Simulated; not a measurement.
Run report: Al$_{3}$Ru$_{3}$F, single-point calculation

Al$_{3}$Ru$_{3}$F (slab, 7 atoms in the cell), computed with DFT, PBEsol, plane waves, PAW, no spin polarisation.

The structure derives from an entry of the Crystallography Open Database. Figures and captions count atoms from 1; the log counts them from 0 in places.

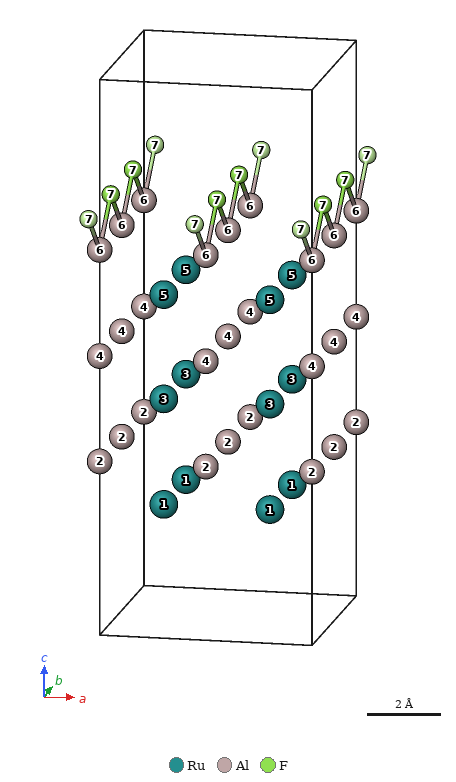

Figure 1. The input geometry (ball-and-stick view of the 2 × 2 repeat of the cell, with the vacuum cut short, seen slightly off an axis; neighbours outside the cell are drawn fainter; atoms are numbered from 1 in the order of the input).

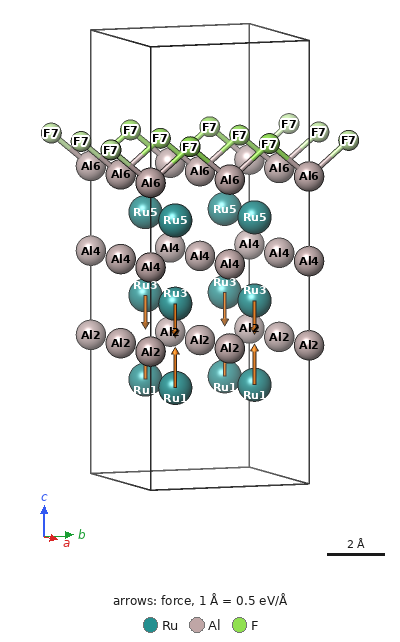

Figure 2. Forces on the atoms as orange arrows (ball-and-stick view of the 2 × 2 repeat of the cell, with the vacuum cut short, seen slightly off an axis; neighbours outside the cell are drawn fainter; atoms are numbered from 1 in the order of the input); the smallest are left out. The largest act on Ru1 (0.73 eV/Å); Ru3 (0.61 eV/Å). The geometry is not a stationary point of this energy.

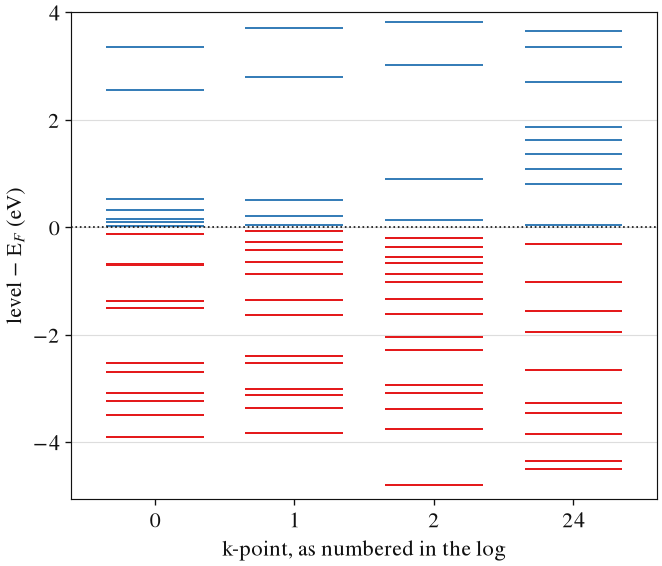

Figure 3. Kohn–Sham levels near the Fermi level (dotted) at the few k-points that the log prints; levels within 0.02 eV of each other stand side by side. The system is metallic on the full mesh.

These pictures come from the run below.

Input:
```yaml
crystal:
  lattice:
    - [2.9764078229, 0.0, 0.0]
    - [0.0, 2.9764078229, 0.0]
    - [0.0, 0.0, 26.4410195574]
  atoms:
    - { symbol: Ru, position: [0.5, 0.5, 0.3214702059] }
    - { symbol: Al, position: [0.0, 0.0, 0.3777541139] }
    - { symbol: Ru, position: [0.5, 0.5, 0.4340380218] }
    - { symbol: Al, position: [0.0, 0.0, 0.4902298503] }
    - { symbol: Ru, position: [0.5, 0.5, 0.5453454079] }
    - { symbol: Al, position: [0.0, 0.0, 0.6035067047] }
    - { symbol: F, position: [0.0, 0.5, 0.6495862281] }
basis:
  ecutwfc: 420
kpoints:
  mp_grid: { grid: [10, 10, 1], shift: [0.5, 0.5, 0.0] }
hamiltonian:
  xc: pbesol
scf:
  occupations: { method: gaussian, width: 0.1 }
output:
  forces: true
  eigenvalues: true
efield:
  axis: 3
  dipole_correction: true
  ramp_width: 0.04
```

Launch command:
```bash
dft run input.yaml --threads 1 --pin off --max-ram 2560MiB --backend cpu --events-out ev --progress --plain --runs-dir out
```

Log:
```
Engine: dft, aarch64-unknown-linux-gnu
Pseudopotentials: kind: paw
Pseudopotential: Ru, paw, valence charge 16, recommended cutoff 420 eV (normal), Ru.paw
Pseudopotential: Al, paw, valence charge 3, recommended cutoff 420 eV (normal), Al.paw
Pseudopotential: F, paw, valence charge 7, recommended cutoff 420 eV (normal), F.paw
Functional definition: PBEsol
  exchange = pbesol_x
  correlation = pbesol_c
Crystal: 7 atoms, lattice volume = 234.241 Å³
Basis set: ecut = 420 eV, 4453 PW (Γ), exchange–correlation on 40×40×360 points (8 copies of the dense FFT grid, shifted against one another)
Bands: 39, of which v1, the nominal top of the filled ones, is band 32 counted from 1 (31 counted from 0)
Symmetry: 4 space group operations
Space group: Pmm2 (ITA 25), of the structure as read, at distance tolerance 6.2e-5 Å
k-points: 25 of 100
Non-local potential: Ru, projectors of the file, l = 0: 3, l = 1: 2, l = 2: 2, l = 3: 1
Non-local potential: Al, projectors of the file, l = 0: 2, l = 1: 2, l = 2: 1
Non-local potential: F, projectors of the file, l = 0: 2, l = 1: 2, l = 2: 1
PAW form: soft (Blöchl's): semilocal exchange-correlation on the pseudo side does not see the compensation charge
PAW frozen core: Ru, regenerated for the run's functional, and the local potential with it (the file was generated under x = pbe(κ = 0.804, μ = 0.2195149727645171), c = pbe(β = 0.06672455060314922))
PAW frozen core: Al, regenerated for the run's functional, and the local potential with it (the file was generated under x = pbe(κ = 0.804, μ = 0.2195149727645171), c = pbe(β = 0.06672455060314922))
PAW frozen core: F, regenerated for the run's functional, and the local potential with it (the file was generated under x = pbe(κ = 0.804, μ = 0.2195149727645171), c = pbe(β = 0.06672455060314922))
PAW one-centre angular grid: Ru, 590 points (default); XC on 64 Gauss nodes
PAW one-centre angular grid: Al, 110 points (default); XC on 64 Gauss nodes
PAW one-centre angular grid: F, 110 points (default); XC on 64 Gauss nodes
Initial density: superposition of atomic densities (neutral atoms: chi_scale 0, normalization atom), corrected by the library's trained network
Initial wavefunctions: pseudopotential atomic-orbital guess
Functional: x = pbesol(κ = 0.804, μ = 0.12345679012345678), c = pbesol(β = 0.046)
SCF iter   1: F=—  HF=-19825.443899 eV  |F-HF|=—  |Δ(HF+E_count)|=         —  Δρ=9.31e-3  dr2=9.65e-1  ethr=1.77e-3  p=-0.043 e·Å  D=-3.33e-2 V/Å  ΔV_dip=0.88 eV  dr2_dipole=2.55e-1  V_vac-E_F(+/−)=5.19/4.31 eV  ⟨swp⟩=9.1  Hψ=5024  notcnv=0
efield: sawtooth ramp at fractional position 0.9655 (placed from the atoms, in the widest stretch of the axis that holds none; the zero of the levels goes with the place), width 0.0400; the density the first Hamiltonian is built on has a dipole p = -0.043 e·Å; the dipole correction subtracts the counter field D = -3.33e-2 V/Å, which shifts the + side's vacuum level by +0.88 eV against the − side's; the planar-averaged density in the ramp window peaks in size at 3.0e-5 e/Å³
preconditioner: auto → LDOS  [metal: Δε(μ)=0.046 eV  Ē_g=5.965 eV  σ=0.100 eV  W_gap=0.25  n_scr=38 (ndim 8)  ℏωp=15.0 eV  f_vac=0.565  D(μ)=5.60/eV (n_scr^D=16)  β→1.0]
SCF iter   2: F=—  HF=-19825.421830 eV  |F-HF|=—  |Δ(HF+E_count)|=   2.21e-2  Δρ=6.96e-3  dr2=1.41e-1  ethr=1.51e-3  p=-0.056 e·Å  D=-4.35e-2 V/Å  ΔV_dip=1.15 eV  dr2_dipole=1.42e-2  V_vac-E_F(+/−)=5.58/4.43 eV  ⟨swp⟩=2.2  Hψ=1729  notcnv=0  defer=37
SCF iter   3: F=—  HF=-19825.404685 eV  |F-HF|=—  |Δ(HF+E_count)|=   1.71e-2  Δρ=1.84e-3  dr2=2.13e-2  ethr=2.21e-4  p=-0.050 e·Å  D=-3.85e-2 V/Å  ΔV_dip=1.02 eV  dr2_dipole=3.67e-3  V_vac-E_F(+/−)=5.40/4.38 eV  ⟨swp⟩=2.0  Hψ=1564  notcnv=0  defer=37
SCF iter   4: F=—  HF=-19825.403086 eV  |F-HF|=—  |Δ(HF+E_count)|=   1.60e-3  Δρ=3.39e-4  dr2=1.45e-3  ethr=3.33e-5  p=-0.051 e·Å  D=-3.93e-2 V/Å  ΔV_dip=1.04 eV  dr2_dipole=3.77e-5  V_vac-E_F(+/−)=5.44/4.40 eV  ⟨swp⟩=2.0  Hψ=1400  notcnv=0  defer=37
SCF iter   5: F=—  HF=-19825.403107 eV  |F-HF|=—  |Δ(HF+E_count)|=   2.03e-5  Δρ=1.60e-4  dr2=1.44e-4  ethr=2.27e-6  p=-0.051 e·Å  D=-3.92e-2 V/Å  ΔV_dip=1.04 eV  dr2_dipole=1.81e-6  V_vac-E_F(+/−)=5.45/4.41 eV  ⟨swp⟩=2.4  Hψ=1439  notcnv=0  defer=37
SCF iter   6: F=—  HF=-19825.403118 eV  |F-HF|=—  |Δ(HF+E_count)|=   1.13e-5  Δρ=3.38e-5  dr2=1.22e-5  ethr=2.25e-7  p=-0.051 e·Å  D=-3.92e-2 V/Å  ΔV_dip=1.04 eV  dr2_dipole=2.65e-8  V_vac-E_F(+/−)=5.45/4.41 eV  ⟨swp⟩=2.1  Hψ=1346  notcnv=0  defer=37
SCF iter   7: F=—  HF=-19825.402907 eV  |F-HF|=—  |Δ(HF+E_count)|=   2.11e-4  Δρ=1.46e-5  dr2=4.02e-7  ethr=1.91e-8  p=-0.051 e·Å  D=-3.91e-2 V/Å  ΔV_dip=1.03 eV  dr2_dipole=1.45e-8  V_vac-E_F(+/−)=5.45/4.42 eV  ⟨swp⟩=2.0  Hψ=1404  notcnv=0  defer=36
SCF iter   8: F=-19825.402908 eV  HF=-19825.402908 eV  |F-HF|=6.16e-8  |Δ(HF+E_count)|=   1.08e-6  Δρ=4.92e-6  dr2=6.37e-8  ethr=1.56e-10  p=-0.051 e·Å  D=-3.91e-2 V/Å  ΔV_dip=1.03 eV  dr2_dipole=4.19e-9  V_vac-E_F(+/−)=5.45/4.42 eV  ⟨swp⟩=15.9  Hψ=5473  notcnv=0
SCF 1 converged in 8 iterations: F = -19825.402908 eV  dr2 = 6.37e-8
  greatest PAW one-centre occupation: 0.999 electrons in one spin orbital (limit 2), on the Ru atom at site 0 (counted from 0), in its partial waves of l = 0
SCF converged after 8 iterations
Free energy (F): -19825.402908 eV
Harris-Foulkes:  -19825.402908 eV  (|F-HF|=6.16e-8)
Internal energy: -19825.369486 eV  (E = F + TS)
E sigma→0 (E₀):  -19825.386197 eV
Entropy (-TS):   -0.033422 eV (-4.775 meV/atom)
Fermi energy:    2.711439 eV
Dipole field:    D = -0.039051 V/Å  (p = -0.050552 e·Å, saw-weighted, corrected)
Work function:   Φ+ = 5.4491 eV   Φ− = 4.4165 eV
Levels:          The Fermi level and band energies are counted from a zero that moves with the ramp; work functions are not
--- Per-component energies (eV) ---
  E_band       = -1183.478257
  E_kinetic    = 1830.547610
  E_local      = -76318.107412  (includes V_loc(G=0)·N_el)
  E_nonlocal   = 1144.824833
  E_hartree    = 36908.056052
  E_xc         = -766.389382
  E_vxc        = -906.258443  (∫ρ·V_xc dr)
  E_paw        = -11759.851055  (= ΣΔE_a)
  E_vpaw       = -749.259782  (= ΣTr[D̂ρ^β])
  E_aug_tail   = 0.001429  (compensation charges beyond the density's cutoff)
  E_efield     = 0.000987  (sawtooth field / dipole correction)
  E_vefield    = -1.338872  (∫n·V_field dr)
  E_ewald      = 29134.687703
  E_core_change = 0.859748  (= ΣΔE_core)
  E_smearing   = -0.033422  (= −TS)
  E_closure    = 0.000000  (closes the sum)
  Σ components = -19825.402908   (vs F -19825.402908, Δ=0.00e0)
--- Forces (eV/Å), atoms counted from 1 ---
  atom   1  Ru     0.00000000     0.00000000     0.73268477
  atom   2  Al     0.00000000     0.00000000    -0.13025087
  atom   3  Ru     0.00000000     0.00000000    -0.61128038
  atom   4  Al     0.00000000     0.00000000     0.02093440
  atom   5  Ru     0.00000000     0.00000000     0.11717395
  atom   6  Al     0.00000000     0.00000000    -0.12036763
  atom   7  F      0.00000000     0.00000000    -0.00890040
  max |Σ_I F_I| component: 6.17e-6 eV/Å
--- Band table (eV; the first three rows and the last of 25) ---
  k-point 0: bands = ["-69.0939", "-69.0833", "-68.9756", "-39.2904", "-39.1451", "-39.0651", "-39.0375", "-39.0295", "-39.0196", "-39.0141", "-38.9535", "-38.9204", "-22.0787", "-6.5799", "-5.5688", "-4.2841", "-3.7780", "-2.8150", "-2.5420", "-1.1908", "-0.7793", "-0.5334", "-0.3726", "0.0201", "0.1895", "1.2031", "1.3396", "1.9986", "2.0241", "2.5791", "2.7235", "2.8141", "2.8649", "3.0259", "3.2423", "5.2668", "6.0649", "7.1150", "7.7521"]
  k-point 1: bands = ["-69.0909", "-69.0804", "-68.9726", "-39.2857", "-39.1414", "-39.0696", "-39.0612", "-39.0517", "-39.0340", "-39.0164", "-38.9933", "-38.9169", "-22.0416", "-6.2302", "-5.3433", "-4.2453", "-4.0202", "-2.5377", "-2.4818", "-1.1204", "-0.6646", "-0.4167", "-0.2931", "0.1855", "0.3054", "1.0804", "1.3540", "1.8465", "2.0594", "2.2776", "2.4330", "2.6437", "2.7522", "2.9181", "3.2151", "5.5117", "6.4231", "7.4753", "7.8667"]
  k-point 2: bands = ["-69.0860", "-69.0757", "-68.9677", "-39.2781", "-39.1369", "-39.1325", "-39.1120", "-39.0573", "-39.0549", "-39.0284", "-39.0113", "-38.9112", "-21.9806", "-5.6381", "-5.1096", "-4.4322", "-3.8330", "-2.4480", "-2.0820", "-1.0440", "-0.6761", "-0.3808", "-0.2317", "0.4164", "0.6600", "1.0891", "1.3771", "1.6905", "1.8466", "2.0463", "2.1520", "2.3366", "2.5070", "2.8386", "3.6155", "5.7319", "6.5259", "6.7717", "7.6105"]
  k-point 24: bands = ["-69.0626", "-69.0530", "-68.9442", "-39.2441", "-39.2200", "-39.2119", "-39.1927", "-39.1873", "-39.1351", "-39.1069", "-39.1026", "-39.0249", "-21.7554", "-5.2053", "-3.7463", "-3.4906", "-3.0978", "-2.3740", "-1.7832", "-1.6439", "-1.1367", "-0.7460", "-0.5580", "0.0541", "0.7650", "1.1501", "1.6875", "2.4032", "2.7561", "3.5059", "3.7858", "4.0717", "4.3403", "4.5803", "5.4064", "6.0631", "6.3643", "7.1888", "7.5615"]
```

Summary:

- outcome: converged
- electrons treated: 64
- free energy: −19825.4029 eV
- Fermi energy: 2.711 eV
- gap on the k-point mesh: none (metallic)
- largest force (length of the vector): 0.733 eV/Å
- hardware: 1 thread of Arm Neoverse V1, 24 GiB of memory available, shared host
- wall time: 19 s
- peak memory: 0.47 GiB

Settings chosen away from the usual ones: kpoints.mp_grid.shift set to [0.5, 0.5, 0.0].
